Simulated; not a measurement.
# Geometry relaxation, with input and output: C2H3AlF (charge −1)

The run: geometry relaxation of C2H3AlF, charge −1. Method and program: RKS PBE0-D4/def2-TZVPD.

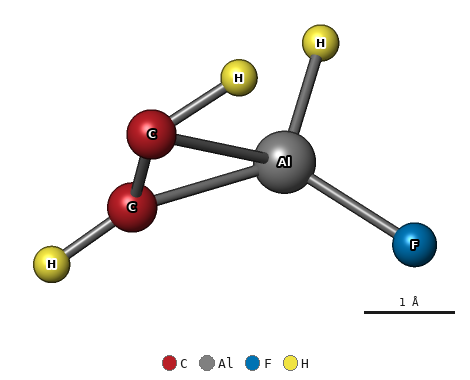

**Figure 1.** The input geometry (ball-and-stick view, seen at a tilt). Sticks mark near contacts. Bond lengths as drawn: Al–C 1.89 to 2.30 Å, Al–F 1.75 Å, Al–H 1.61 Å, C–C 1.37 Å and C–H 1.10 to 1.17 Å.

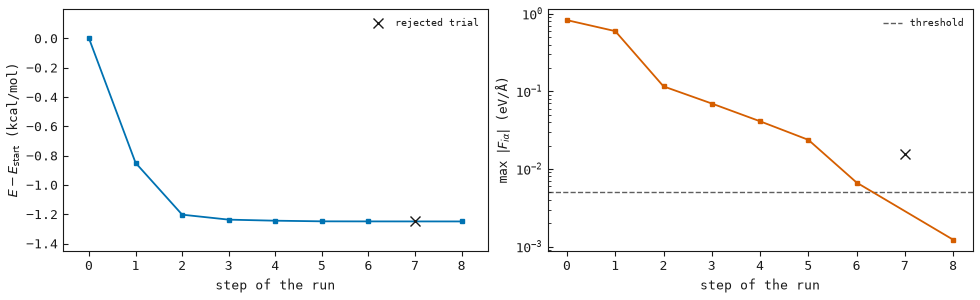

**Figure 2.** Progress of the relaxation, step by step (the first geometry is step 0 here and step 1 in the log).

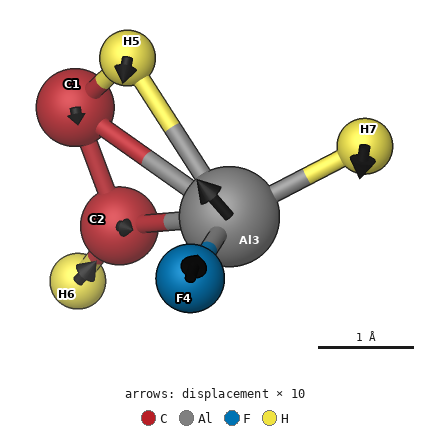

**Figure 3.** The starting structure with the displacements as black arrows, magnified 10 times (ball-and-stick view, seen at a tilt). The two geometries are laid on each other by the best rigid fit. Over 8 geometry steps the energy falls by 1.25 kcal/mol. Largest force component: 0.83 eV/Å at the start, 0.0012 eV/Å at the end. The line search rejected the trial step at point 7 (counted from 0) and went back. Al3 moves most after the best rigid fit: 0.055 Å. Largest moves by element: Al 0.055 Å, F 0.046 Å, H 0.039 Å, C 0.020 Å. Among the contacts that change: Al3–H5 2.004 → 1.932 Å, Al3–F4 1.749 → 1.698 Å, C1–Al3 2.303 → 2.254 Å, C2–Al3 1.890 → 1.864 Å. Among the angles that change: H5–Al3–H7 95.7° → 98.8°, Al3–C2–H6 149.7° → 152.3°, C1–Al3–H7 115.5° → 117.7°. (Atoms are counted from 1 in the order of the input.)

These pictures come from the run below.

**Input file**
```yaml
crystal:
  periodic: [false, false, false]
  atoms:
    - {symbol: C, position_ang: [-0.081768, 1.221449, 0.786634]}
    - {symbol: C, position_ang: [-0.924379, 0.717735, -0.168635]}
    - {symbol: Al, position_ang: [0.267812, -0.733000, -0.381136]}
    - {symbol: F, position_ang: [0.086383, -2.248902, 0.472596]}
    - {symbol: H, position_ang: [0.917004, 0.638230, 0.927672]}
    - {symbol: H, position_ang: [-1.893668, 1.196484, -0.395866]}
    - {symbol: H, position_ang: [1.628616, -0.791997, -1.241264]}
basis:
  gaussian: {orbitals: def2-TZVPD}
total_charge: -1
hamiltonian: {xc: pbe0, dispersion: d4}
relax: {f_tol: 0.005, max_steps: 200}
```

Command:
```bash
dft run in.yaml --threads 2 --pin off --events-out ev --progress --plain --max-ram 4352MiB
```

**Log**
```
Functional definition: PBE0
  name "PBE0"
  cite "Adamo & Barone, J. Chem. Phys. 110, 6158 (1999) doi:10.1063/1.478522"
  cite "Perdew, Burke & Ernzerhof, Phys. Rev. Lett. 77, 3865 (1996) doi:10.1103/PhysRevLett.77.3865"
  parent pbe
  parameter a = 0.25
  parameter kappa = 0.804
  parameter beta = 0.06672455060314922
  exchange = (1 - a)*pbe_x(kappa = kappa, mu = beta*pi^2/3) + a*exact_x
  correlation = pbe_c(beta = beta)
992 factors; their error is unknown
mean field evaluation 1: about -11426.5314 eV, gradient 4.0e1 eV
mean field evaluation 2: about -11409.3402 eV, gradient 8.0e1 eV
mean field evaluation 4: about -11430.7607 eV, gradient 9.6e0 eV
mean field evaluation 8: about -11430.9901 eV, gradient 1.3e-1 eV
mean field evaluation 16: about -11431.0083 eV, gradient 1.4e-4 eV
mean field -11431.00825484 eV, -420.0818051496 hartree, gradient 2.1e-5 eV, S^2 0.000000; 0 other end points of the search recorded, 0 dependent functions left out
the calculation of the forces begins
reference -11431.00829522 eV, -420.0818066335 hartree; 19, 19 occupied and 165, 165 virtual orbitals, 992 factors
relax step   1: F+E_penalty+E_count = -11431.12637289 eV  Δ(F+E_penalty+E_count) = +0.000e0 eV  max|allowed force component| = 8.259e-1 eV/Å  Δτ_max = 0.0000 Å  (29 SCF iters, accepted)
these checks for a lower state are left out or cut short: starts, cluster_reference, orbital_swaps, neighbouring_geometries, increment
992 factors; their error is unknown
mean field -11431.04488979 eV, -420.0831514594 hartree, gradient 1.7e-5 eV, S^2 0.000000; 0 other end points of the search recorded, 0 dependent functions left out
the calculation of the forces begins
reference -11431.04493015 eV, -420.0831529423 hartree; 19, 19 occupied and 165, 165 virtual orbitals, 992 factors
relax step   2: F+E_penalty+E_count = -11431.16319724 eV  Δ(F+E_penalty+E_count) = -3.682e-2 eV  max|allowed force component| = 5.963e-1 eV/Å  Δτ_max = 0.0378 Å  (34 SCF iters, accepted)
these checks for a lower state are left out or cut short: starts, cluster_reference, orbital_swaps, neighbouring_geometries, increment
992 factors; their error is unknown
mean field evaluation 32: about -11431.0596 eV, gradient 1.4e-5 eV
mean field -11431.05960196 eV, -420.0836921215 hartree, gradient 1.4e-5 eV, S^2 0.000000; 0 other end points of the search recorded, 0 dependent functions left out
the calculation of the forces begins
reference -11431.05964256 eV, -420.0836936135 hartree; 19, 19 occupied and 165, 165 virtual orbitals, 992 factors
relax step   3: F+E_penalty+E_count = -11431.17852426 eV  Δ(F+E_penalty+E_count) = -1.533e-2 eV  max|allowed force component| = 1.157e-1 eV/Å  Δτ_max = 0.0355 Å  (34 SCF iters, accepted)
these checks for a lower state are left out or cut short: starts, cluster_reference, orbital_swaps, neighbouring_geometries, increment
992 factors; their error is unknown
mean field -11431.06098755 eV, -420.0837430411 hartree, gradient 1.4e-5 eV, S^2 0.000000; 0 other end points of the search recorded, 0 dependent functions left out
the calculation of the forces begins
reference -11431.06102824 eV, -420.0837445363 hartree; 19, 19 occupied and 165, 165 virtual orbitals, 992 factors
relax step   4: F+E_penalty+E_count = -11431.17999511 eV  Δ(F+E_penalty+E_count) = -1.471e-3 eV  max|allowed force component| = 6.960e-2 eV/Å  Δτ_max = 0.0070 Å  (35 SCF iters, accepted)
these checks for a lower state are left out or cut short: starts, cluster_reference, orbital_swaps, neighbouring_geometries, increment
992 factors; their error is unknown
mean field -11431.06131582 eV, -420.0837551047 hartree, gradient 1.4e-5 eV, S^2 0.000000; 0 other end points of the search recorded, 0 dependent functions left out
the calculation of the forces begins
reference -11431.06135648 eV, -420.0837565990 hartree; 19, 19 occupied and 165, 165 virtual orbitals, 992 factors
relax step   5: F+E_penalty+E_count = -11431.18030765 eV  Δ(F+E_penalty+E_count) = -3.125e-4 eV  max|allowed force component| = 4.110e-2 eV/Å  Δτ_max = 0.0146 Å  (34 SCF iters, accepted)
these checks for a lower state are left out or cut short: starts, cluster_reference, orbital_swaps, neighbouring_geometries, increment
992 factors; their error is unknown
mean field -11431.06148640 eV, -420.0837613735 hartree, gradient 1.4e-5 eV, S^2 0.000000; 0 other end points of the search recorded, 0 dependent functions left out
the calculation of the forces begins
reference -11431.06152707 eV, -420.0837628679 hartree; 19, 19 occupied and 165, 165 virtual orbitals, 992 factors
relax step   6: F+E_penalty+E_count = -11431.18049369 eV  Δ(F+E_penalty+E_count) = -1.860e-4 eV  max|allowed force component| = 2.370e-2 eV/Å  Δτ_max = 0.0044 Å  (35 SCF iters, accepted)
these checks for a lower state are left out or cut short: starts, cluster_reference, orbital_swaps, neighbouring_geometries, increment
992 factors; their error is unknown
mean field -11431.06150607 eV, -420.0837620962 hartree, gradient 1.4e-5 eV, S^2 0.000000; 0 other end points of the search recorded, 0 dependent functions left out
the calculation of the forces begins
reference -11431.06154673 eV, -420.0837635906 hartree; 19, 19 occupied and 165, 165 virtual orbitals, 992 factors
relax step   7: F+E_penalty+E_count = -11431.18051548 eV  Δ(F+E_penalty+E_count) = -2.179e-5 eV  max|allowed force component| = 6.672e-3 eV/Å  Δτ_max = 0.0035 Å  (35 SCF iters, accepted)
these checks for a lower state are left out or cut short: starts, cluster_reference, orbital_swaps, neighbouring_geometries, increment
992 factors; their error is unknown
mean field evaluation 64: about -11431.0614 eV, gradient 1.1e-4 eV
mean field -11431.06143498 eV, -420.0837594837 hartree, gradient 1.4e-5 eV, S^2 0.000000; 0 other end points of the search recorded, 0 dependent functions left out
the calculation of the forces begins
reference -11431.06147562 eV, -420.0837609774 hartree; 19, 19 occupied and 165, 165 virtual orbitals, 992 factors
relax step   8: F+E_penalty+E_count = -11431.18048527 eV  Δ(F+E_penalty+E_count) = +3.021e-5 eV  max|allowed force component| = 1.554e-2 eV/Å  Δτ_max = 0.0037 Å  (35 SCF iters, rejected (line search))
these checks for a lower state are left out or cut short: starts, cluster_reference, orbital_swaps, neighbouring_geometries, increment
992 factors; their error is unknown
mean field -11431.06151205 eV, -420.0837623160 hartree, gradient 1.4e-5 eV, S^2 0.000000; 0 other end points of the search recorded, 0 dependent functions left out
the calculation of the forces begins
reference -11431.06155270 eV, -420.0837638100 hartree; 19, 19 occupied and 165, 165 virtual orbitals, 992 factors
relax step   9: F+E_penalty+E_count = -11431.18052653 eV  Δ(F+E_penalty+E_count) = -1.105e-5 eV  max|allowed force component| = 1.224e-3 eV/Å  Δτ_max = 0.0016 Å  (35 SCF iters, accepted)
992 factors; their error is unknown
mean field evaluation 96: about -11431.0615 eV, gradient 4.1e-4 eV
mean field -11431.06151205 eV, -420.0837623160 hartree, gradient 1.4e-5 eV, S^2 0.000000; 1 other end points of the search recorded, 0 dependent functions left out
the calculation of the forces begins
reference -11431.06155270 eV, -420.0837638100 hartree; 19, 19 occupied and 165, 165 virtual orbitals, 992 factors
Total energy: -11431.18056718 eV, -420.0881375115 hartree
Atom 0 at    -0.094086     1.208418     0.778981 Å, force    -0.000337     0.001224     0.000367 eV/Å
Atom 1 at    -0.916087     0.701470    -0.176260 Å, force    -0.000375    -0.000645    -0.000896 eV/Å
Atom 2 at     0.285860    -0.715159    -0.332187 Å, force    -0.000810    -0.000145    -0.000522 eV/Å
Atom 3 at     0.096767    -2.206534     0.456562 Å, force     0.000083     0.000170     0.000158 eV/Å
Atom 4 at     0.896245     0.617191     0.927068 Å, force     0.000891    -0.000663     0.000347 eV/Å
Atom 5 at    -1.861436     1.191312    -0.398165 Å, force     0.000276    -0.000127     0.000390 eV/Å
Atom 6 at     1.592738    -0.796699    -1.255998 Å, force     0.000272     0.000187     0.000156 eV/Å
Dipole moment:    -0.058012    -0.560954    -0.275933 e Å
```

**Trajectory as extended XYZ (Å, eV, eV/Å), 9 frames, from step=1 to step=9**
```
7
Properties=species:S:1:pos:R:3:forces:R:3 step=1 energy=-11431.12637
C    -0.0818    1.2214    0.7866   -0.2800  -0.3310  -0.4520
C    -0.9244    0.7177   -0.1686    0.2569   0.0614   0.2284
Al    0.2678   -0.7330   -0.3811   -0.1806  -0.3594   0.6782
F     0.0864   -2.2489    0.4726    0.0992   0.8259  -0.5316
H     0.9170    0.6382    0.9277   -0.2603   0.0283  -0.1337
H    -1.8937    1.1965   -0.3959    0.5119  -0.2015   0.1679
H     1.6286   -0.7920   -1.2413   -0.1470  -0.0237   0.0427
7
Properties=species:S:1:pos:R:3:forces:R:3 step=2 energy=-11431.16320
C    -0.0885    1.2300    0.7839   -0.0869  -0.0953  -0.1213
C    -0.9138    0.7111   -0.1636    0.0458  -0.0900  -0.0480
Al    0.2846   -0.7207   -0.3496   -0.2074  -0.3499   0.4033
F     0.0743   -2.2456    0.4436    0.0983   0.5963  -0.3042
H     0.9071    0.6529    0.9194    0.0209  -0.0482  -0.0082
H    -1.8754    1.1759   -0.3920    0.1447  -0.0228   0.0699
H     1.6117   -0.8036   -1.2418   -0.0153   0.0100   0.0085
7
Properties=species:S:1:pos:R:3:forces:R:3 step=3 energy=-11431.17852
C    -0.0913    1.2153    0.7805    0.0481   0.0310   0.0648
C    -0.9108    0.7070   -0.1712   -0.0888  -0.0920  -0.1116
Al    0.2808   -0.7154   -0.3413   -0.0022  -0.1157   0.1148
F     0.0874   -2.2128    0.4476    0.0075   0.1059  -0.0525
H     0.8988    0.6289    0.9177    0.0699  -0.0159   0.0266
H    -1.8637    1.1768   -0.3916   -0.0674   0.0759  -0.0077
H     1.5988   -0.7999   -1.2417    0.0328   0.0108  -0.0344
7
Properties=species:S:1:pos:R:3:forces:R:3 step=4 energy=-11431.18000
C    -0.0915    1.2114    0.7805    0.0142   0.0293   0.0170
C    -0.9146    0.7032   -0.1710   -0.0295  -0.0442  -0.0696
Al    0.2816   -0.7171   -0.3357    0.0232   0.0133   0.0115
F     0.0885   -2.2094    0.4486   -0.0027  -0.0157   0.0112
H     0.9018    0.6270    0.9189    0.0135  -0.0202   0.0157
H    -1.8639    1.1823   -0.3960   -0.0191   0.0318   0.0220
H     1.5980   -0.7974   -1.2454    0.0003   0.0056  -0.0079
7
Properties=species:S:1:pos:R:3:forces:R:3 step=5 energy=-11431.18031
C    -0.0921    1.2113    0.7775   -0.0229   0.0045   0.0183
C    -0.9143    0.7034   -0.1765   -0.0020  -0.0406  -0.0021
Al    0.2850   -0.7166   -0.3333    0.0075   0.0411  -0.0145
F     0.0946   -2.2070    0.4543   -0.0018  -0.0208   0.0144
H     0.8955    0.6199    0.9300    0.0276  -0.0081  -0.0159
H    -1.8630    1.1871   -0.3960    0.0023   0.0229  -0.0099
H     1.5942   -0.7981   -1.2559   -0.0107   0.0010   0.0098
7
Properties=species:S:1:pos:R:3:forces:R:3 step=6 energy=-11431.18049
C    -0.0933    1.2088    0.7788   -0.0102   0.0084   0.0006
C    -0.9156    0.7019   -0.1762    0.0005  -0.0133  -0.0017
Al    0.2847   -0.7167   -0.3325    0.0054   0.0237  -0.0070
F     0.0963   -2.2077    0.4559   -0.0021  -0.0089   0.0058
H     0.8967    0.6191    0.9276    0.0075  -0.0107  -0.0036
H    -1.8616    1.1906   -0.3981    0.0024   0.0028   0.0019
H     1.5928   -0.7960   -1.2554   -0.0035  -0.0021   0.0039
7
Properties=species:S:1:pos:R:3:forces:R:3 step=7 energy=-11431.18052
C    -0.0937    1.2088    0.7785    0.0006  -0.0028   0.0022
C    -0.9167    0.7015   -0.1757    0.0022  -0.0026  -0.0052
Al    0.2857   -0.7149   -0.3322    0.0021  -0.0031  -0.0031
F     0.0966   -2.2064    0.4565    0.0001   0.0009  -0.0005
H     0.8961    0.6161    0.9259    0.0021   0.0056   0.0035
H    -1.8619    1.1914   -0.3977   -0.0003   0.0010   0.0005
H     1.5939   -0.7966   -1.2552   -0.0067   0.0011   0.0025
7
Properties=species:S:1:pos:R:3:forces:R:3 step=8 energy=-11431.18049 accepted=F
C    -0.0947    1.2064    0.7795    0.0057   0.0060  -0.0012
C    -0.9155    0.7013   -0.1778   -0.0004   0.0051   0.0102
Al    0.2858   -0.7153   -0.3327   -0.0061  -0.0007   0.0090
F     0.0975   -2.2055    0.4584    0.0000  -0.0024  -0.0026
H     0.8965    0.6165    0.9280   -0.0099  -0.0023  -0.0038
H    -1.8605    1.1920   -0.3987   -0.0049  -0.0010  -0.0025
H     1.5908   -0.7953   -1.2567    0.0155  -0.0046  -0.0091
7
Properties=species:S:1:pos:R:3:forces:R:3 step=9 energy=-11431.18053
C    -0.0941    1.2084    0.7790   -0.0003   0.0012   0.0004
C    -0.9161    0.7015   -0.1763   -0.0004  -0.0006  -0.0009
Al    0.2859   -0.7152   -0.3322   -0.0008  -0.0001  -0.0005
F     0.0968   -2.2065    0.4566    0.0001   0.0002   0.0002
H     0.8962    0.6172    0.9271    0.0009  -0.0007   0.0003
H    -1.8614    1.1913   -0.3982    0.0003  -0.0001   0.0004
H     1.5927   -0.7967   -1.2560    0.0003   0.0002   0.0002
```

**Results in brief**

| quantity | value |
| --- | --- |
| outcome | converged |
| total energy | −11431.1806 eV |
| mean-field energy | −11431.0616 eV |
| dispersion energy | −0.1190 eV |
| SCF solution under orbital rotations | stable |
| largest force (length of the vector) at the end | 0.001 eV/Å |
| hardware | 2 threads of Arm Neoverse V2, 23 GiB of memory available, shared host |
| wall time | 30 s (CPU time 58 s) |
| peak memory | 0.39 GiB |
